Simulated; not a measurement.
# The series with 17 electrons, Cu¹²⁺ to Cf⁸¹⁺

What does a rising nuclear charge do to the levels of a fixed set of electrons? The series is run ion by ion, each ion in its NIST ground configuration.

The numbers are computed with a radial shooting solver on a logarithmic mesh, Libxc functionals (Dirac Kohn-Sham, PBE, spin-unpolarised, spherical densities, point nucleus; open shells fill j = l - 1/2 first), except any that are marked as measured or tabulated.

**1. What is computed**

* electrons: 17
* ions: Cu¹²⁺, Ge¹⁵⁺, Br¹⁸⁺, Sr²¹⁺, Nb²⁴⁺, Ru²⁷⁺, Ag³⁰⁺, Sn³³⁺, I³⁶⁺, Ba³⁹⁺, Pr⁴²⁺, Sm⁴⁵⁺, Tb⁴⁸⁺, Er⁵¹⁺, Lu⁵⁴⁺, W⁵⁷⁺, Ir⁶⁰⁺, Hg⁶³⁺, Bi⁶⁶⁺, Rn⁶⁹⁺, Ac⁷²⁺, U⁷⁵⁺, Am⁷⁸⁺, Cf⁸¹⁺
* configuration: NIST ground configuration of each

In the logs a row gives level, spin channel, occupation and eigenvalue; Etot, Ekin, Encl (electron-nucleus), Eh (Hartree) and Exc are energies, all in hartree; err is the last residual, it the number of iterations.

**2. Cu¹²⁺, [Ne] 3s2 3p5**

The run's settings:

```text
Z 29
configuration [Ne] 3s2 3p5 4s0 3d0 4p0
relativity Dirac
functional pbe,pbe
spin unpolarised
j_filling energy
nucleus point
c 137.035999084
```

The program printed:

```text
1s1/2   1   2.0000        -338.77356544
2s1/2   1   2.0000         -52.72269717
2p1/2   1   2.0000         -47.91209119
2p3/2   1   4.0000         -47.15538338
3s1/2   1   2.0000         -15.84274772
3p1/2   1   2.0000         -14.29367612
3p3/2   1   3.0000         -14.15508576
4s1/2   1   0.0000          -7.21927994
3d3/2   1   0.0000         -11.72084264
3d5/2   1   0.0000         -11.69648337
4p1/2   1   0.0000          -6.64969979
4p3/2   1   0.0000          -6.60715997
Etot -1593.1389985101691
Ekin 1622.7118257853929
Encl -3599.4310926818735
Eh 439.48890037413366
Exc -55.90863198782215
err 1.3570978562496892e-09
it 13
```

Highest occupied level: 3p3/2 at -385.18 eV.

From the orbitals of this run (lengths in bohr):

| level | occupation | energy (eV) | <r> | outermost maximum (interpolated) | 90 % within | nodes |
| --- | --- | --- | --- | --- | --- | --- |
| 3s1/2 | 2 | -431.10 | 0.6278 | 0.576 | 0.918 | 2 |
| 3p1/2 | 2 | -388.95 | 0.6226 | 0.564 | 0.928 | 1 |
| 3p3/2 | 3 | -385.18 | 0.6285 | 0.569 | 0.936 | 1 |
| 3d3/2 | 0 | -318.94 | 0.5896 | 0.487 | 0.916 | 0 |
| 3d5/2 | 0 | -318.28 | 0.5913 | 0.488 | 0.918 | 0 |
| 4s1/2 | 0 | -196.45 | 1.290 | 1.26 | 1.82 | 3 |
| 4p1/2 | 0 | -180.95 | 1.322 | 1.29 | 1.88 | 2 |
| 4p3/2 | 0 | -179.79 | 1.330 | 1.30 | 1.89 | 2 |

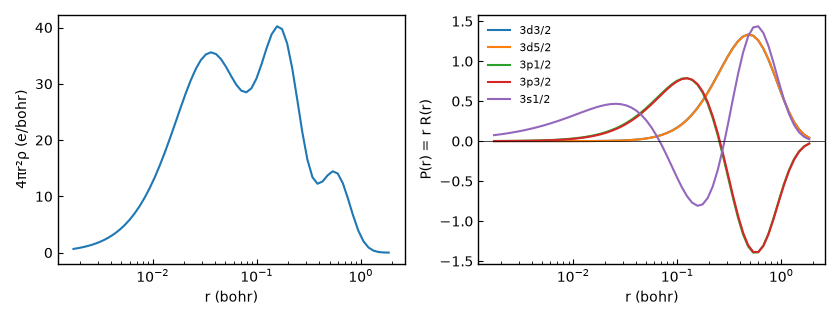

Radial density (left) and radial functions of outer levels (right).

**3. Ge¹⁵⁺, [Ne] 3s2 3p5**

Settings, as their differences from step 2:

```diff
@@ -1,2 +1,2 @@
-Z 29
+Z 32
 configuration [Ne] 3s2 3p5 4s0 3d0 4p0
```

The program printed:

```text
1s1/2   1   2.0000        -421.86896426
2s1/2   1   2.0000         -69.58069923
2p1/2   1   2.0000         -64.08270090
2p3/2   1   4.0000         -62.90229777
3s1/2   1   2.0000         -22.25318638
3p1/2   1   2.0000         -20.41842655
3p3/2   1   3.0000         -20.18708516
4s1/2   1   0.0000         -10.51322115
3d3/2   1   0.0000         -17.31633265
3d5/2   1   0.0000         -17.27208964
4p1/2   1   0.0000          -9.81123356
4p3/2   1   0.0000          -9.73637669
Etot -1988.2130052031832
Ekin 2033.89118428215
Encl -4457.423193080209
Eh 498.2564379827028
Exc -62.93743438782695
err 9.869267417619156e-10
it 13
```

3p3/2 is the highest filled level (-549.32 eV).

**4. Br¹⁸⁺, [Ne] 3s2 3p5**

Settings, as their differences from step 3:

```diff
@@ -1,2 +1,2 @@
-Z 32
+Z 35
 configuration [Ne] 3s2 3p5 4s0 3d0 4p0
```

The program printed:

```text
1s1/2   1   2.0000        -514.66381665
2s1/2   1   2.0000         -88.88260246
2p1/2   1   2.0000         -82.68234963
2p3/2   1   4.0000         -80.91762518
3s1/2   1   2.0000         -29.72368444
3p1/2   1   2.0000         -27.59890818
3p3/2   1   3.0000         -27.23490480
4s1/2   1   0.0000         -14.39699981
3d3/2   1   0.0000         -23.93056535
3d5/2   1   0.0000         -23.85664888
4p1/2   1   0.0000         -13.56095934
4p3/2   1   0.0000         -13.43870154
Etot -2429.099695528748
Ekin 2496.8294778653008
Encl -5413.257638792942
Eh 557.3558812172158
Exc -70.02741581832261
err 1.4056020076891198e-09
it 13
```

The top filled level is 3p3/2, -741.10 eV.

**5. Sr²¹⁺, [Ne] 3s2 3p5**

Settings, as their differences from step 4:

```diff
@@ -1,2 +1,2 @@
-Z 35
+Z 38
 configuration [Ne] 3s2 3p5 4s0 3d0 4p0
```

The program printed:

```text
1s1/2   1   2.0000        -617.31163955
2s1/2   1   2.0000        -110.67021006
2p1/2   1   2.0000        -103.75150136
2p3/2   1   4.0000        -101.20340104
3s1/2   1   2.0000         -38.26659115
3p1/2   1   2.0000         -35.84683911
3p3/2   1   3.0000         -35.29980887
4s1/2   1   0.0000         -18.87500908
3d3/2   1   0.0000         -31.56286789
3d5/2   1   0.0000         -31.44676869
4p1/2   1   0.0000         -17.90298417
4p3/2   1   0.0000         -17.71407864
Etot -2916.4207161260892
Ekin 3013.588409489464
Encl -6469.700151358171
Eh 616.8802068839714
Exc -77.1891811413537
err 6.033020993614555e-09
it 13
```

Highest occupied level: 3p3/2 at -960.56 eV.

**6. Nb²⁴⁺, [Ne] 3s2 3p5**

Settings, as their differences from step 5:

```diff
@@ -1,2 +1,2 @@
-Z 38
+Z 41
 configuration [Ne] 3s2 3p5 4s0 3d0 4p0
```

The program printed:

```text
1s1/2   1   2.0000        -729.98685915
2s1/2   1   2.0000        -134.99272816
2p1/2   1   2.0000        -127.33774094
2p3/2   1   4.0000        -123.76351588
3s1/2   1   2.0000         -47.89709360
3p1/2   1   2.0000         -45.17673690
3p3/2   1   3.0000         -44.38434746
4s1/2   1   0.0000         -23.95321279
3d3/2   1   0.0000         -40.21450432
3d5/2   1   0.0000         -40.04065245
4p1/2   1   0.0000         -22.84299560
4p3/2   1   0.0000         -22.56341698
Etot -3450.8802102552986
Ekin 3586.53685723009
Encl -7629.895316167711
Eh 676.9113992111429
Exc -84.4331505288207
err 4.295262697242408e-09
it 14
```

The top filled level is 3p3/2, -1207.8 eV.

**7. Ru²⁷⁺, [Ne] 3s2 3p5**

Settings, as their differences from step 6:

```diff
@@ -1,2 +1,2 @@
-Z 41
+Z 44
 configuration [Ne] 3s2 3p5 4s0 3d0 4p0
```

The program printed:

```text
1s1/2   1   2.0000        -852.88602542
2s1/2   1   2.0000        -161.90673758
2p1/2   1   2.0000        -153.49578471
2p3/2   1   4.0000        -148.60323960
3s1/2   1   2.0000         -58.63301143
3p1/2   1   2.0000         -55.60570811
3p3/2   1   3.0000         -54.49200839
4s1/2   1   0.0000         -29.63890401
3d3/2   1   0.0000         -49.88803026
3d5/2   1   0.0000         -49.63744751
4p1/2   1   0.0000         -28.38800284
4p3/2   1   0.0000         -27.98827800
Etot -4033.2698600860826
Ekin 4218.385940177151
Encl -8897.412822021153
Eh 737.5269912404178
Exc -91.76996948249793
err 7.628543053471818e-09
it 13
```

Highest occupied level: 3p3/2 at -1482.8 eV.

**8. Ag³⁰⁺, [Ne] 3s2 3p5**

Settings, as their differences from step 7:

```diff
@@ -1,2 +1,2 @@
-Z 44
+Z 47
 configuration [Ne] 3s2 3p5 4s0 3d0 4p0
```

The program printed:

```text
1s1/2   1   2.0000        -986.22948857
2s1/2   1   2.0000        -191.47650863
2p1/2   1   2.0000        -182.28780477
2p3/2   1   4.0000        -175.72897602
3s1/2   1   2.0000         -70.49478996
3p1/2   1   2.0000         -67.15343419
3p3/2   1   3.0000         -65.62704143
4s1/2   1   0.0000         -35.94062025
3d3/2   1   0.0000         -60.58697019
3d5/2   1   0.0000         -60.23691532
4p1/2   1   0.0000         -34.54624384
4p3/2   1   0.0000         -33.99071996
Etot -4664.475517185263
Ekin 4912.231835084429
Encl -10276.300264917594
Eh 798.8036894777819
Exc -99.21077682987959
err 6.735454728723369e-09
it 13
```

3p3/2 is the highest filled level (-1785.8 eV).

**9. Sn³³⁺, [Ne] 3s2 3p5**

Settings, as their differences from step 8:

```diff
@@ -1,2 +1,2 @@
-Z 47
+Z 50
 configuration [Ne] 3s2 3p5 4s0 3d0 4p0
```

The program printed:

```text
1s1/2   1   2.0000       -1130.26348365
2s1/2   1   2.0000        -223.77454057
2p1/2   1   2.0000        -213.78395997
2p3/2   1   4.0000        -205.14812649
3s1/2   1   2.0000         -83.50560410
3p1/2   1   2.0000         -79.84226670
3p3/2   1   3.0000         -77.79436411
4s1/2   1   0.0000         -42.86813904
3d3/2   1   0.0000         -72.31564422
3d5/2   1   0.0000         -71.83925012
4p1/2   1   0.0000         -41.32717573
4p3/2   1   0.0000         -40.57321480
Etot -5345.485320112939
Ekin 5671.607574408191
Encl -11771.14514751398
Eh 860.8196688244495
Exc -106.76741583159901
err 5.945159355134984e-09
it 13
```

Highest occupied level: 3p3/2 at -2116.9 eV.

**10. I³⁶⁺, [Ne] 3s2 3p5**

Settings, as their differences from step 9:

```diff
@@ -1,2 +1,2 @@
-Z 50
+Z 53
 configuration [Ne] 3s2 3p5 4s0 3d0 4p0
```

The program printed:

```text
1s1/2   1   2.0000       -1285.26263549
2s1/2   1   2.0000        -258.88228471
2p1/2   1   2.0000        -248.06309803
2p3/2   1   4.0000        -236.86900900
3s1/2   1   2.0000         -97.69153824
3p1/2   1   2.0000         -93.69739708
3p3/2   1   3.0000         -90.99950940
4s1/2   1   0.0000         -50.43252196
3d3/2   1   0.0000         -85.07907037
3d5/2   1   0.0000         -84.44497242
4p1/2   1   0.0000         -48.74151451
4p3/2   1   0.0000         -47.73860172
Etot -6077.39938765889
Ekin 6500.545627090061
Encl -13387.148625015921
Eh 923.6562382540651
Exc -114.45262798709547
err 6.5076169918137655e-09
it 13
```

Highest occupied level: 3p3/2 at -2476.2 eV.

**11. Ba³⁹⁺, [Ne] 3s2 3p5**

Settings, as their differences from step 10:

```diff
@@ -1,2 +1,2 @@
-Z 53
+Z 56
 configuration [Ne] 3s2 3p5 4s0 3d0 4p0
```

The program printed:

```text
1s1/2   1   2.0000       -1451.53293231
2s1/2   1   2.0000        -296.89104520
2p1/2   1   2.0000        -285.21362480
2p3/2   1   4.0000        -270.90080725
3s1/2   1   2.0000        -113.08182935
3p1/2   1   2.0000        -108.74708802
3p3/2   1   3.0000        -105.24859634
4s1/2   1   0.0000         -58.64619359
3d3/2   1   0.0000         -98.88290792
3d5/2   1   0.0000         -98.05486262
4p1/2   1   0.0000         -56.80130949
4p3/2   1   0.0000         -55.49006076
Etot -6861.441291759666
Ekin 7403.6536717182935
Encl -15130.21393384584
Eh 987.3992217551125
Exc -122.28025138723116
err 5.7873915007431795e-09
it 13
```

Highest occupied level: 3p3/2 at -2864.0 eV.

**12. Pr⁴²⁺, [Ne] 3s2 3p5**

Settings, as their differences from step 11:

```diff
@@ -1,2 +1,2 @@
-Z 56
+Z 59
 configuration [Ne] 3s2 3p5 4s0 3d0 4p0
```

The program printed:

```text
1s1/2   1   2.0000       -1629.41524354
2s1/2   1   2.0000        -337.90307097
2p1/2   1   2.0000        -325.33455437
2p3/2   1   4.0000        -307.25353602
3s1/2   1   2.0000        -129.70917135
3p1/2   1   2.0000        -125.02296427
3p3/2   1   3.0000        -120.54831389
4s1/2   1   0.0000         -67.52305003
3d3/2   1   0.0000        -113.73342425
3d5/2   1   0.0000        -112.66991734
4p1/2   1   0.0000         -65.52004692
4p3/2   1   0.0000         -63.83109781
Etot -7698.971609678117
Ekin 8386.206717961704
Encl -17007.05313325568
Eh 1052.1402440388579
Exc -130.26543842299964
err 5.1734355010438756e-09
it 13
```

Highest occupied level: 3p3/2 at -3280.3 eV.

**13. Sm⁴⁵⁺, [Ne] 3s2 3p5**

Settings, as their differences from step 12:

```diff
@@ -1,2 +1,2 @@
-Z 59
+Z 62
 configuration [Ne] 3s2 3p5 4s0 3d0 4p0
```

The program printed:

```text
1s1/2   1   2.0000       -1819.28948451
2s1/2   1   2.0000        -382.03286613
2p1/2   1   2.0000        -368.53676662
2p3/2   1   4.0000        -345.93801522
3s1/2   1   2.0000        -147.61008544
3p1/2   1   2.0000        -142.56036670
3p3/2   1   3.0000        -136.90591258
4s1/2   1   0.0000         -77.07859626
3d3/2   1   0.0000        -129.63747570
3d5/2   1   0.0000        -128.29131890
4p1/2   1   0.0000         -74.91278163
4p3/2   1   0.0000         -72.76553654
Etot -8591.503954442274
Ekin 9454.259701941723
Encl -19025.316791226658
Eh 1117.9780402135984
Exc -138.42490537093732
err 4.3682445843167425e-09
it 13
```

Highest occupied level: 3p3/2 at -3725.4 eV.

**14. Tb⁴⁸⁺, [Ne] 3s2 3p5**

Settings, as their differences from step 13:

```diff
@@ -1,2 +1,2 @@
-Z 62
+Z 65
 configuration [Ne] 3s2 3p5 4s0 3d0 4p0
```

The program printed:

```text
1s1/2   1   2.0000       -2021.57956129
2s1/2   1   2.0000        -429.40875901
2p1/2   1   2.0000        -414.94451053
2p3/2   1   4.0000        -386.96584788
3s1/2   1   2.0000        -166.82536546
3p1/2   1   2.0000        -161.39877842
3p3/2   1   3.0000        -154.32920088
4s1/2   1   0.0000         -87.33011434
3d3/2   1   0.0000        -146.60249704
3d5/2   1   0.0000        -144.92041267
4p1/2   1   0.0000         -84.99629847
4p3/2   1   0.0000         -82.29751459
Etot -9540.724000243672
Ekin 10614.785977372583
Encl -21193.7526288722
Eh 1185.0198778846711
Exc -146.7772266287273
err 3.941481582952203e-09
it 13
```

Highest occupied level: 3p3/2 at -4199.5 eV.

(Part 1 of 2 ends here.)

Timing: 24 timed runs behind this took 0.07 to 0.08 s of wall time each (median 0.07 s), on one thread (processor not recorded).
